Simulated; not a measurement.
# Co: biaxial against axial strain

Aim: for Co, strain the cell in the xy plane and along z independently.

Program: an electronic-structure code. Level of theory: DFT PBEsol, scalar-relativistic, plane waves, PAW. These are calculated values, not measurements.

3 further runs of the same task are left out: 1 that didn't finish, 2 set aside as unsound or not needed. Runs told in other sessions of the task aren't counted.

## (1) The starting structure

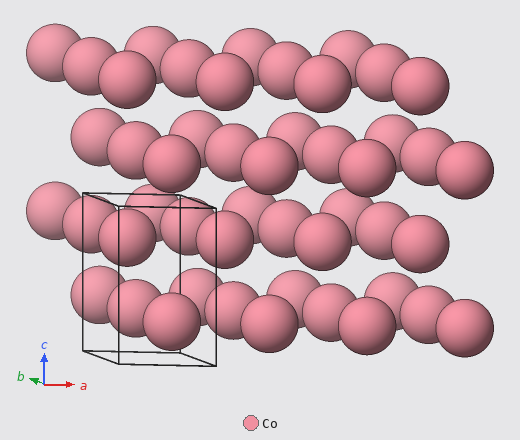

The starting structure, seen slightly off an axis (cobalt pink). 4×3×2 cells are drawn.

As a file:

```
Co
1.0
     2.45642    0.00000    0.00000
    -1.22821    2.12732    0.00000
     0.00000    0.00000    3.96947
Co
2
Direct
  0.66667 0.33333 0.25001
  0.33333 0.66667 0.74999
```

It goes back to an entry of the Materials Project.

This cell was relaxed beforehand with the same method: volume 10.37 Å³/atom, gap on the mesh none (metal), site moments up to 1.6 μB.

## (2) The reference cell

The reference gives a free energy of -10185.9951 eV, pressure 0.01 GPa, largest force 0.000 eV/Å and gap on the mesh none (metal). It was computed beforehand with the settings of the runs below.

## (3) Next: biaxial against axial strain

The cell is strained by p along both x and y and by q along z, with fractional coordinates fixed.

## (4) At p = -0.050, q = -0.050

The input, input.yaml:

```yaml
crystal:
  lattice:
    - [2.3335979535, 0.0, 0.0]
    - [-1.1667989767, 2.0209551099, 0.0]
    - [0.0, 0.0, 3.7709975452]
  atoms:
    - { symbol: Co, position: [0.6666666667, 0.3333333333, 0.25], spin: 1.8 }
    - { symbol: Co, position: [0.3333333333, 0.6666666667, 0.75], spin: 1.8 }
basis:
  ecutwfc: 420
kpoints:
  mp_grid: { grid: [30, 30, 16] }
hamiltonian:
  xc: pbesol
scf:
  occupations: { method: gaussian, width: 0.15 }
output:
  forces: true
  stress: true
  eigenvalues: true
  populations: true
magnetization:
  spin_polarized: true
```

Launch:

```bash
$ dft run input.yaml --threads 2 --pin off --max-ram 5120MiB --backend cpu --events-out ev --progress --plain --runs-dir out
```

Output, cut to the lines that bear on the results:

```text
Warning: RAYON_NUM_THREADS=2 ignored (pool sized by the plan → 2); use --threads N
[...]
Pseudopotentials: kind: paw
Pseudopotential: Co, paw, valence charge 17, recommended cutoff 420 eV (normal), Co.paw
Functional definition: PBEsol
[...]
Crystal: 2 atoms, lattice volume = 17.784 Å³
Basis set: ecut = 420 eV, 337 PW (Γ), exchange–correlation on 32×32×54 points (8 copies of the dense FFT grid, shifted against one another)
Bands: 23, of which v1, the nominal top of the filled ones, is band 17 counted from 1 (16 counted from 0)
Symmetry: 24 space group operations
Space group: P63/mmc (ITA 194), of the structure as read, at distance tolerance 2.6e-5 Å
Magnetic group: BNS 194.263 (UNI 1493), of the structure as read, at distance tolerance 2.6e-5 Å
k-points: 819 of 14400
[...]
Starting moments: Σ|m| = 3.6 μB on 2 of 2 sites
[...]
SCF iter   1: F=—  HF=-10184.837644 eV  |F-HF|=—  |Δ(HF+E_count)|=         —  Δρ=1.87e-1 (↑1.87e-1 ↓5.65e-2)  dr2=4.71e0  dr2_m=1.16e0  M=2.115 μB ∫|m|=2.182 μB  β_m=0.30  ethr=3.10e-3  ⟨swp⟩=4.5  Hψ=136559  notcnv=0
[...]
SCF iter  10: F=-10185.563611 eV  HF=-10185.563611 eV  |F-HF|=1.56e-8  |Δ(HF+E_count)|=   2.72e-8  Δρ=9.83e-6 (↑9.83e-6 ↓5.54e-6)  dr2=1.80e-8  dr2_m=1.24e-9  M=2.787 μB ∫|m|=2.983 μB  ethr=2.94e-10  ⟨swp⟩=5.6  Hψ=146492  notcnv=0
[...]
the search or the solves at the SCF's close seem to have found levels that the self-consistency loop had missed (the run counts 1). By its estimate they hold under 1e-12 electrons; where the run keeps them, the occupations were computed again with them
SCF converged after 10 iterations
Magnetization: 2.7866 μB (18.3933 up, 15.6067 down)
Absolute magnetization: 2.9844 μB (∫|ρ↑−ρ↓|, with the PAW one-centre terms)
Spin contamination: 0.0281 ħ² per cell (⟨S²⟩ above its minimum at these occupations)
Per-site moments (μB) at R_I (Å): [(1.438799108736386, 0.9559265504482847), (1.4387991087363865, 0.9559265504482847)]
Free energy (F): -10185.563611 eV
[...]
E sigma→0 (E₀):  -10185.551021 eV
Entropy (-TS):   -0.025181 eV (-12.590 meV/atom)
Fermi energy:    23.419472 eV
[...]
--- Forces (eV/Å), atoms counted from 1 ---
  atom   1  Co     0.00000000     0.00000000    -0.00000000
  atom   2  Co     0.00000000    -0.00000000     0.00000000
[...]
--- Stress (GPa, compression-positive) ---
       53.503795       0.000000      -0.000000
        0.000000      53.503795      -0.000000
       -0.000000      -0.000000      52.764650
  P = ⅓ Tr σ = 53.2574 GPa (532.574 kbar)
--- Band table (eV; the first three rows and the last of 1638) ---
  k-point 0 ↑: bands = ["-72.4121", "-72.2740", "-36.1014", "-35.5282", "-35.5282", "-35.4349", "-35.4349", "-35.4296", "13.1439", "17.1829", "20.5120", "20.5320", "20.5320", "20.9792", "20.9792", "21.4675", "21.4675", "22.9923", "22.9923", "23.1490", "31.7303", "46.7271", "50.4055"]
[...]
--- Löwdin populations: 2 sites ---
  site symbol       q [e]    m [muB]
     0     Co     16.7945     1.4355
     1     Co     16.7945     1.4355
  spilling = 0.012089 (of n_electrons = 34.000000)
```

Wall time 18 s (2 threads of Intel Xeon 6975P-C (Granite Rapids), shared host); peak memory 0.81 GiB.

Per atom:

| atom | moment in the atom's sphere (μB) | Löwdin electrons |
| --- | --- | --- |
| Co1 | 1.44 | 16.79 |
| Co2 | 1.44 | 16.79 |

The Löwdin counts miss 0.41 of the 34 electrons, which the atomic orbitals do not span, so they are no charges.

## (5) At p = -0.050, q = 0.000

Changes to input.yaml since step 4:

```diff
@@ -4,3 +4,3 @@
     - [-1.1667989767, 2.0209551099, 0.0]
-    - [0.0, 0.0, 3.7709975452]
+    - [0.0, 0.0, 3.9694711002]
   atoms:
```

Launch:

```bash
$ dft run input.yaml --threads 2 --pin off --max-ram 5120MiB --backend cpu --events-out ev --progress --plain --runs-dir out
```

Output, cut to the lines that bear on the results:

```text
[...]
SCF converged after 11 iterations
Magnetization: 3.0011 μB (18.5005 up, 15.4995 down)
Absolute magnetization: 3.2168 μB (∫|ρ↑−ρ↓|, with the PAW one-centre terms)
Spin contamination: 0.0334 ħ² per cell (⟨S²⟩ above its minimum at these occupations)
Per-site moments (μB) at R_I (Å): [(1.5502633578307665, 0.9626091558067523), (1.550263357830766, 0.9626091558067523)]
Free energy (F): -10185.759451 eV
[...]
E sigma→0 (E₀):  -10185.749354 eV
Entropy (-TS):   -0.020194 eV (-10.097 meV/atom)
Fermi energy:    22.083484 eV
[...]
--- Forces (eV/Å), atoms counted from 1 ---
  atom   1  Co     0.00000000    -0.00000000     0.00000000
  atom   2  Co    -0.00000000     0.00000000    -0.00000000
[...]
--- Stress (GPa, compression-positive) ---
       41.625662       0.000000       0.000000
        0.000000      41.625662      -0.000000
        0.000000      -0.000000      16.288332
  P = ⅓ Tr σ = 33.1799 GPa (331.799 kbar)
--- Band table (eV; the first three rows and the last of 1638) ---
  k-point 0 ↑: bands = ["-73.7562", "-73.6668", "-37.3712", "-36.8773", "-36.8715", "-36.8715", "-36.8125", "-36.8125", "12.0942", "16.0642", "18.9152", "19.2847", "19.2847", "19.6218", "19.6218", "20.3231", "20.3231", "21.1538", "21.4959", "21.4959", "29.0200", "45.6738", "47.1970"]
[...]
--- Löwdin populations: 2 sites ---
  site symbol       q [e]    m [muB]
     0     Co     16.7888     1.5475
     1     Co     16.7888     1.5475
  spilling = 0.012424 (of n_electrons = 34.000000)
```

Run time: 20 s. Hardware: 2 threads of Intel Xeon 6975P-C (Granite Rapids), shared host; peak memory 0.82 GiB.

## (6) p = -0.050, q = 0.050

Changes to input.yaml since step 5:

```diff
@@ -4,3 +4,3 @@
     - [-1.1667989767, 2.0209551099, 0.0]
-    - [0.0, 0.0, 3.9694711002]
+    - [0.0, 0.0, 4.1679446552]
   atoms:
```

Launch:

```bash
$ dft run input.yaml --threads 2 --pin off --max-ram 5120MiB --backend cpu --events-out ev --progress --plain --runs-dir out
```

Output, cut to the lines that bear on the results:

```text
[...]
SCF converged after 10 iterations
Magnetization: 3.1188 μB (18.5594 up, 15.4406 down)
Absolute magnetization: 3.3446 μB (∫|ρ↑−ρ↓|, with the PAW one-centre terms)
Spin contamination: 0.0374 ħ² per cell (⟨S²⟩ above its minimum at these occupations)
Per-site moments (μB) at R_I (Å): [(1.6109038021528652, 0.9626091558067523), (1.6109038021528646, 0.9626091558067523)]
Free energy (F): -10185.776813 eV
[...]
E sigma→0 (E₀):  -10185.766323 eV
Entropy (-TS):   -0.020982 eV (-10.491 meV/atom)
Fermi energy:    20.903230 eV
[...]
--- Forces (eV/Å), atoms counted from 1 ---
  atom   1  Co    -0.00000000    -0.00000000     0.00000000
  atom   2  Co     0.00000000     0.00000000     0.00000000
[...]
--- Stress (GPa, compression-positive) ---
       32.404929       0.000000       0.000000
        0.000000      32.404929       0.000000
        0.000000       0.000000      -8.633282
  P = ⅓ Tr σ = 18.7255 GPa (187.255 kbar)
--- Band table (eV; the first three rows and the last of 1638) ---
  k-point 0 ↑: bands = ["-74.9693", "-74.9116", "-38.5414", "-38.1821", "-38.0772", "-38.0772", "-38.0400", "-38.0400", "11.1614", "15.0029", "17.5039", "18.1541", "18.1541", "18.4075", "18.4075", "19.2586", "19.2586", "19.4425", "20.1540", "20.1540", "26.5989", "43.8305", "44.7269"]
[...]
--- Löwdin populations: 2 sites ---
  site symbol       q [e]    m [muB]
     0     Co     16.7847     1.6094
     1     Co     16.7847     1.6094
  spilling = 0.012667 (of n_electrons = 34.000000)
```

It took 19 s on 2 threads of Intel Xeon 6975P-C (Granite Rapids), shared host; peak memory 0.84 GiB.

## (7) Point p = 0.000, q = -0.050

Changes to input.yaml since step 6:

```diff
@@ -2,5 +2,5 @@
   lattice:
-    - [2.3335979535, 0.0, 0.0]
-    - [-1.1667989767, 2.0209551099, 0.0]
-    - [0.0, 0.0, 4.1679446552]
+    - [2.4564188984, 0.0, 0.0]
+    - [-1.2282094492, 2.1273211683, 0.0]
+    - [0.0, 0.0, 3.7709975452]
   atoms:
```

Launch:

```bash
$ dft run input.yaml --threads 2 --pin off --max-ram 5120MiB --backend cpu --events-out ev --progress --plain --runs-dir out
```

Output, cut to the lines that bear on the results:

```text
Warning: RAYON_NUM_THREADS=2 ignored (pool sized by the plan → 2); use --threads N
[...]
Pseudopotentials: kind: paw
Pseudopotential: Co, paw, valence charge 17, recommended cutoff 420 eV (normal), Co.paw
Functional definition: PBEsol
[...]
Crystal: 2 atoms, lattice volume = 19.706 Å³
Basis set: ecut = 420 eV, 391 PW (Γ), exchange–correlation on 36×36×54 points (8 copies of the dense FFT grid, shifted against one another)
Bands: 23, of which v1, the nominal top of the filled ones, is band 17 counted from 1 (16 counted from 0)
Symmetry: 24 space group operations
Space group: P63/mmc (ITA 194), of the structure as read, at distance tolerance 2.7e-5 Å
Magnetic group: BNS 194.263 (UNI 1493), of the structure as read, at distance tolerance 2.7e-5 Å
k-points: 819 of 14400
[...]
Starting moments: Σ|m| = 3.6 μB on 2 of 2 sites
[...]
Absolute magnetization: 3.2886 μB (∫|ρ↑−ρ↓|, with the PAW one-centre terms)
Spin contamination: 0.0401 ħ² per cell (⟨S²⟩ above its minimum at these occupations)
Per-site moments (μB) at R_I (Å): [(1.5756904462717287, 0.9732235236524103), (1.5756904462717283, 0.9732235236524103)]
Free energy (F): -10185.908965 eV
[...]
E sigma→0 (E₀):  -10185.900548 eV
Entropy (-TS):   -0.016833 eV (-8.417 meV/atom)
Fermi energy:    20.743744 eV
[...]
--- Forces (eV/Å), atoms counted from 1 ---
  atom   1  Co     0.00000000    -0.00000000     0.00000000
  atom   2  Co    -0.00000000     0.00000000     0.00000000
[...]
--- Stress (GPa, compression-positive) ---
        8.259522      -0.000000       0.000000
       -0.000000       8.259522       0.000000
        0.000000       0.000000      28.148697
  P = ⅓ Tr σ = 14.8892 GPa (148.892 kbar)
--- Band table (eV; the first three rows and the last of 1638) ---
[... band rows left out ...]
[...]
--- Löwdin populations: 2 sites ---
  site symbol       q [e]    m [muB]
     0     Co     16.7881     1.5683
     1     Co     16.7881     1.5683
  spilling = 0.012463 (of n_electrons = 34.000000)
```

It took 20 s on 2 threads of Intel Xeon 6975P-C (Granite Rapids), shared host; peak memory 0.85 GiB.

## (8) p = 0.000, q = 0.050

Changes to input.yaml since step 7:

```diff
@@ -4,3 +4,3 @@
     - [-1.2282094492, 2.1273211683, 0.0]
-    - [0.0, 0.0, 3.7709975452]
+    - [0.0, 0.0, 4.1679446552]
   atoms:
```

Launch:

```bash
$ dft run input.yaml --threads 2 --pin off --max-ram 5120MiB --backend cpu --events-out ev --progress --plain --runs-dir out
```

Output, cut to the lines that bear on the results:

```text
[...]
SCF converged after 9 iterations
Magnetization: 3.2428 μB (18.6214 up, 15.3786 down)
Absolute magnetization: 3.5343 μB (∫|ρ↑−ρ↓|, with the PAW one-centre terms)
Spin contamination: 0.0503 ħ² per cell (⟨S²⟩ above its minimum at these occupations)
Per-site moments (μB) at R_I (Å): [(1.6893389993914842, 1.0132727955779526), (1.6893389993914845, 1.0132727955779526)]
Free energy (F): -10185.928972 eV
[...]
E sigma→0 (E₀):  -10185.918158 eV
Entropy (-TS):   -0.021628 eV (-10.814 meV/atom)
Fermi energy:    18.463132 eV
[...]
--- Forces (eV/Å), atoms counted from 1 ---
  atom   1  Co     0.00000000    -0.00000000     0.00000000
  atom   2  Co     0.00000000     0.00000000     0.00000000
[...]
--- Stress (GPa, compression-positive) ---
       -5.410582      -0.000000       0.000000
       -0.000000      -5.410582       0.000000
        0.000000       0.000000     -19.060136
  P = ⅓ Tr σ = -9.9604 GPa (-99.604 kbar)
--- Band table (eV; the first three rows and the last of 1638) ---
  k-point 0 ↑: bands = ["-77.3265", "-77.2805", "-40.8584", "-40.5699", "-40.5458", "-40.5458", "-40.5096", "-40.5096", "9.3701", "13.1789", "15.5833", "15.8721", "15.8721", "16.1355", "16.1355", "16.6579", "16.6579", "17.5929", "17.5929", "17.6886", "23.9955", "40.7411", "42.0265"]
[...]
--- Löwdin populations: 2 sites ---
  site symbol       q [e]    m [muB]
     0     Co     16.7770     1.6825
     1     Co     16.7770     1.6825
  spilling = 0.013119 (of n_electrons = 34.000000)
```

Run time: 18 s. Hardware: 2 threads of Intel Xeon 6975P-C (Granite Rapids), shared host; peak memory 0.89 GiB.

## (9) Point p = 0.050, q = -0.050

Changes to input.yaml since step 8:

```diff
@@ -2,5 +2,5 @@
   lattice:
-    - [2.4564188984, 0.0, 0.0]
-    - [-1.2282094492, 2.1273211683, 0.0]
-    - [0.0, 0.0, 4.1679446552]
+    - [2.5792398433, 0.0, 0.0]
+    - [-1.2896199216, 2.2336872267, 0.0]
+    - [0.0, 0.0, 3.7709975452]
   atoms:
```

Launch:

```bash
$ dft run input.yaml --threads 2 --pin off --max-ram 5120MiB --backend cpu --events-out ev --progress --plain --runs-dir out
```

Output, cut to the lines that bear on the results:

```text
[...]
SCF converged after 10 iterations
Magnetization: 3.1720 μB (18.5860 up, 15.4140 down)
Absolute magnetization: 3.4729 μB (∫|ρ↑−ρ↓|, with the PAW one-centre terms)
Spin contamination: 0.0500 ħ² per cell (⟨S²⟩ above its minimum at these occupations)
Per-site moments (μB) at R_I (Å): [(1.656444465798549, 0.9910820788707568), (1.6564444657985495, 0.9910820788707568)]
Free energy (F): -10185.836078 eV
[...]
E sigma→0 (E₀):  -10185.826179 eV
Entropy (-TS):   -0.019799 eV (-9.899 meV/atom)
Fermi energy:    18.461381 eV
[...]
--- Forces (eV/Å), atoms counted from 1 ---
  atom   1  Co     0.00000000     0.00000000    -0.00000000
  atom   2  Co    -0.00000000    -0.00000000     0.00000000
[...]
--- Stress (GPa, compression-positive) ---
      -16.833989       0.000000      -0.000000
        0.000000     -16.833989      -0.000000
       -0.000000      -0.000000       9.943927
  P = ⅓ Tr σ = -7.9080 GPa (-79.080 kbar)
--- Band table (eV; the first three rows and the last of 1638) ---
  k-point 0 ↑: bands = ["-77.2387", "-77.1535", "-40.7959", "-40.5450", "-40.5450", "-40.4628", "-40.4628", "-40.3768", "9.4257", "13.3442", "15.8411", "15.8411", "16.2615", "16.2615", "16.2827", "16.2827", "16.3758", "17.7911", "17.7911", "19.4841", "26.2928", "38.9139", "40.4757"]
[...]
--- Löwdin populations: 2 sites ---
  site symbol       q [e]    m [muB]
     0     Co     16.7848     1.6457
     1     Co     16.7848     1.6457
  spilling = 0.012661 (of n_electrons = 34.000000)
```

Run time: 19 s. Hardware: 2 threads of Intel Xeon 6975P-C (Granite Rapids), shared host; peak memory 0.88 GiB.

## (10) Point p = 0.050, q = 0.000

Changes to input.yaml since step 9:

```diff
@@ -4,3 +4,3 @@
     - [-1.2896199216, 2.2336872267, 0.0]
-    - [0.0, 0.0, 3.7709975452]
+    - [0.0, 0.0, 3.9694711002]
   atoms:
```

Launch:

```bash
$ dft run input.yaml --threads 2 --pin off --max-ram 5120MiB --backend cpu --events-out ev --progress --plain --runs-dir out
```

Output, cut to the lines that bear on the results:

```text
[...]
SCF converged after 10 iterations
Magnetization: 3.2722 μB (18.6361 up, 15.3639 down)
Absolute magnetization: 3.6045 μB (∫|ρ↑−ρ↓|, with the PAW one-centre terms)
Spin contamination: 0.0582 ħ² per cell (⟨S²⟩ above its minimum at these occupations)
Per-site moments (μB) at R_I (Å): [(1.71337527114456, 1.023521141418834), (1.7133752711445598, 1.023521141418834)]
Free energy (F): -10185.829241 eV
[...]
E sigma→0 (E₀):  -10185.819244 eV
Entropy (-TS):   -0.019993 eV (-9.997 meV/atom)
Fermi energy:    17.351656 eV
[...]
--- Forces (eV/Å), atoms counted from 1 ---
  atom   1  Co    -0.00000000    -0.00000000    -0.00000000
  atom   2  Co     0.00000000     0.00000000     0.00000000
[...]
--- Stress (GPa, compression-positive) ---
      -22.319926       0.000000      -0.000000
        0.000000     -22.319926      -0.000000
       -0.000000      -0.000000     -10.720441
  P = ⅓ Tr σ = -18.4534 GPa (-184.534 kbar)
--- Band table (eV; the first three rows and the last of 1638) ---
  k-point 0 ↑: bands = ["-78.3597", "-78.3036", "-41.8721", "-41.6603", "-41.6603", "-41.6069", "-41.6069", "-41.5589", "8.6024", "12.4485", "14.8149", "14.8149", "15.0491", "15.1594", "15.1594", "15.3180", "15.3180", "16.5344", "16.5344", "17.7177", "23.9134", "38.0222", "39.5351"]
[...]
--- Löwdin populations: 2 sites ---
  site symbol       q [e]    m [muB]
     0     Co     16.7779     1.7027
     1     Co     16.7779     1.7027
  spilling = 0.013062 (of n_electrons = 34.000000)
```

Wall time 19 s (2 threads of Intel Xeon 6975P-C (Granite Rapids), shared host); peak memory 0.91 GiB.

## (11) At p = 0.050, q = 0.050

Changes to input.yaml since step 10:

```diff
@@ -4,3 +4,3 @@
     - [-1.2896199216, 2.2336872267, 0.0]
-    - [0.0, 0.0, 3.9694711002]
+    - [0.0, 0.0, 4.1679446552]
   atoms:
```

Launch:

```bash
$ dft run input.yaml --threads 2 --pin off --max-ram 5120MiB --backend cpu --events-out ev --progress --plain --runs-dir out
```

Output, cut to the lines that bear on the results:

```text
Warning: RAYON_NUM_THREADS=2 ignored (pool sized by the plan → 2); use --threads N
[...]
Pseudopotentials: kind: paw
Pseudopotential: Co, paw, valence charge 17, recommended cutoff 420 eV (normal), Co.paw
Functional definition: PBEsol
[...]
Crystal: 2 atoms, lattice volume = 24.012 Å³
Basis set: ecut = 420 eV, 463 PW (Γ), exchange–correlation on 36×36×60 points (8 copies of the dense FFT grid, shifted against one another)
Bands: 23, of which v1, the nominal top of the filled ones, is band 17 counted from 1 (16 counted from 0)
Symmetry: 24 space group operations
Space group: P63/mmc (ITA 194), of the structure as read, at distance tolerance 2.9e-5 Å
Magnetic group: BNS 194.263 (UNI 1493), of the structure as read, at distance tolerance 2.9e-5 Å
k-points: 819 of 14400
[...]
Starting moments: Σ|m| = 3.6 μB on 2 of 2 sites
[...]
Absolute magnetization: 3.7198 μB (∫|ρ↑−ρ↓|, with the PAW one-centre terms)
Spin contamination: 0.0644 ħ² per cell (⟨S²⟩ above its minimum at these occupations)
Per-site moments (μB) at R_I (Å): [(1.764299725519127, 1.0565503978549209), (1.7642997255191262, 1.0565503978549209)]
Free energy (F): -10185.698241 eV
[...]
E sigma→0 (E₀):  -10185.687196 eV
Entropy (-TS):   -0.022090 eV (-11.045 meV/atom)
Fermi energy:    16.366861 eV
[...]
--- Forces (eV/Å), atoms counted from 1 ---
  atom   1  Co     0.00000000    -0.00000000     0.00000000
  atom   2  Co    -0.00000000     0.00000000     0.00000000
[...]
--- Stress (GPa, compression-positive) ---
      -25.353906       0.000000       0.000000
        0.000000     -25.353906       0.000000
        0.000000       0.000000     -24.978015
  P = ⅓ Tr σ = -25.2286 GPa (-252.286 kbar)
--- Band table (eV; the first three rows and the last of 1638) ---
[... band rows left out ...]
[...]
--- Löwdin populations: 2 sites ---
  site symbol       q [e]    m [muB]
     0     Co     16.7726     1.7557
     1     Co     16.7726     1.7557
  spilling = 0.013375 (of n_electrons = 34.000000)
```

It took 20 s on 2 threads of Intel Xeon 6975P-C (Granite Rapids), shared host; peak memory 0.93 GiB.

[end of part 1 of 2]
